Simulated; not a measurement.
**Run report: C2H4FGe (charge +1), single-point calculation**

System: C2H4FGe, charge +1.
Method: RKS PBE/aug-pcseg-2.

Some settings of this run were made unusual or wrong on purpose. The geometry comes from this level: PBE0-D4/def2-TZVP. Figures and captions count atoms from 1; the log counts them from 0 in places.

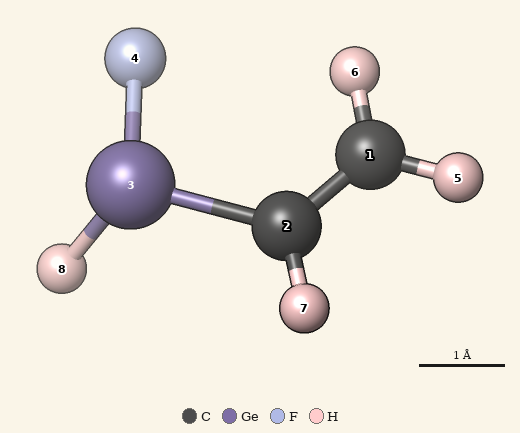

Figure 1. The structure (ball-and-stick view, seen at a tilt; atoms are numbered from 1 in the order of the input). Sticks mark near contacts. Bond lengths as drawn: C–C 1.33 Å, C–Ge 1.93 Å, C–H 1.09 Å, F–Ge 1.75 Å and Ge–H 1.55 Å.

## The input
```yaml
crystal:
  periodic: [false, false, false]
  atoms:
    - {symbol: C, position_ang: [-0.160787, 1.290039, -0.176560]}
    - {symbol: C, position_ang: [0.568913, 0.203136, -0.415698]}
    - {symbol: Ge, position_ang: [0.333408, -1.419265, 0.599792]}
    - {symbol: F, position_ang: [-1.139673, -1.170892, 1.514216]}
    - {symbol: H, position_ang: [-0.012798, 2.209000, -0.736800]}
    - {symbol: H, position_ang: [-0.941788, 1.297696, 0.577112]}
    - {symbol: H, position_ang: [1.358256, 0.225519, -1.163292]}
    - {symbol: H, position_ang: [0.086668, -2.692432, -0.254569]}
basis:
  gaussian: {orbitals: aug-pcseg-2, final_grid: {core_spheres: 1, valence_spheres: 1, degree: 3}}
total_charge: 1
hamiltonian: {xc: {name: PBE}}
output: {forces: true}
```

Launched with:
```bash
dft run in.yaml --threads 4 --pin off --events-out ev --progress --plain --max-ram 10444MiB
```

## What the program printed
```
Functional definition: PBE
  name "PBE"
  cite "Perdew, Burke & Ernzerhof, Phys. Rev. Lett. 77, 3865 (1996) doi:10.1103/PhysRevLett.77.3865"
  parent pbe
  parameter kappa = 0.804
  parameter beta = 0.06672455060314922
  exchange = pbe_x(kappa = kappa, mu = beta*pi^2/3)
  correlation = pbe_c(beta = beta)
1278 factors; their error is unknown
mean field evaluation 1: about -61329.0788 eV, gradient 1.1e2 eV
mean field evaluation 2: about -61134.0555 eV, gradient 3.0e2 eV
mean field evaluation 4: about -61344.2710 eV, gradient 7.4e1 eV
mean field evaluation 8: about -61354.6106 eV, gradient 7.6e-1 eV
mean field evaluation 16: about -61412.0092 eV, gradient 1.4e2 eV
mean field evaluation 32: about -61589.0301 eV, gradient 2.3e0 eV
mean field evaluation 64: about -61588.9829 eV, gradient 1.4e0 eV
mean field evaluation 96: about -61587.6330 eV, gradient 1.5e1 eV
mean field evaluation 128: about -61588.8912 eV, gradient 5.7e0 eV
a density is far from that of the atoms, so the factors are made again for it
2865 factors; integrals over basis functions are off by at most 6.6e-5 eV
mean field evaluation 160: about -61638.9151 eV, gradient 9.5e-1 eV
mean field -61638.98770451 eV, -2265.1910177344 hartree, gradient 3.0e-6 eV, S^2 0.000000; 0 other end points of the search recorded, 0 dependent functions left out
the calculation of the forces begins
reference -61638.98776435 eV, -2265.1910199333 hartree; 28, 28 occupied and 261, 261 virtual orbitals, 2865 factors
Total energy: -61638.98776435 eV, -2265.1910199333 hartree
Atom 0 at    -0.160787     1.290039    -0.176560 Å, force    81.997299  -235.528702   -92.797289 eV/Å
Atom 1 at     0.568913     0.203136    -0.415698 Å, force   -85.270513   194.953981   119.041168 eV/Å
Atom 2 at     0.333408    -1.419265     0.599792 Å, force   -36.890438     5.758509   -44.103845 eV/Å
Atom 3 at    -1.139673    -1.170892     1.514216 Å, force    45.664786    49.940534   -24.727844 eV/Å
Atom 4 at    -0.012798     2.209000    -0.736800 Å, force    -2.917154   -16.542925    19.455465 eV/Å
Atom 5 at    -0.941788     1.297696     0.577112 Å, force    37.364123   -12.360256    -5.936455 eV/Å
Atom 6 at     1.358256     0.225519    -1.163292 Å, force   -38.373176    14.269143    25.762249 eV/Å
Atom 7 at     0.086668    -2.692432    -0.254569 Å, force    -1.574926    -0.490283     3.306550 eV/Å
Dipole moment:    -1.452484    -5.273175    -0.693617 e Å
```

## Outcome

- outcome: converged
- total energy: −61638.9878 eV
- SCF solution under orbital rotations: stable
- largest force (length of the vector): 266.099 eV/Å
- hardware: 4 threads of Arm Neoverse V2, 23 GiB of memory available, shared host
- wall time: 60 s (CPU time 3.7 min)
- peak memory: 1.6 GiB

## Diagnosis

The input was spoiled on purpose: grid. The program still converged, but the numbers can't be taken as results for the intended system.
